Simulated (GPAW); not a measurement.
# Bands of CdSe along high-symmetry lines

CdSe, cubic, space group F4̄3m (No. 216), with a = 6.141 Å. The bands below were computed with PBE in GPAW (a plane-wave cutoff of 450 eV). Dots are the computed points. Zero is the top of the valence band.

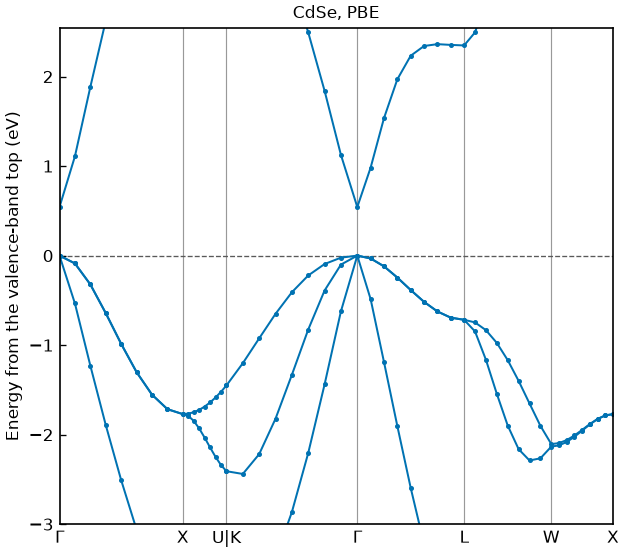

Both band edges lie at Γ on this path. The gap is 0.54 eV and direct on this path, to within 0.01 eV. PBE as a rule gives too small a gap, so the measured one is probably larger. The run leaves out spin–orbit coupling, which splits some of these bands by up to a few tenths of an eV.

| point | highest filled (eV) | lowest empty (eV) | difference (eV) |
| --- | --- | --- | --- |
| Γ | 0.00 | 0.54 | 0.54 |
| X | −1.77 | 3.19 | 4.96 |
| U | −1.45 | 3.71 | 5.16 |
| K | −1.45 | 3.71 | 5.16 |
| L | −0.72 | 2.35 | 3.06 |
| W | −2.11 | 4.90 | 7.01 |

Some of these levels lie outside the frame of the plot.

Wall times in the study that this comes from, which may hold more runs than are used here (GPAW, PBE, CdSe, 2 atoms, cutoff 450 eV), all on 4 MPI ranks of Arm Neoverse V1, shared host:

| run | k-mesh | wall time |
| --- | --- | --- |
| SCF | 6×6×6 | 5.6 s |
| bands | – | 8.2 s |

Each time is that of one step. Some steps read the files of earlier runs, which need not all be listed here.
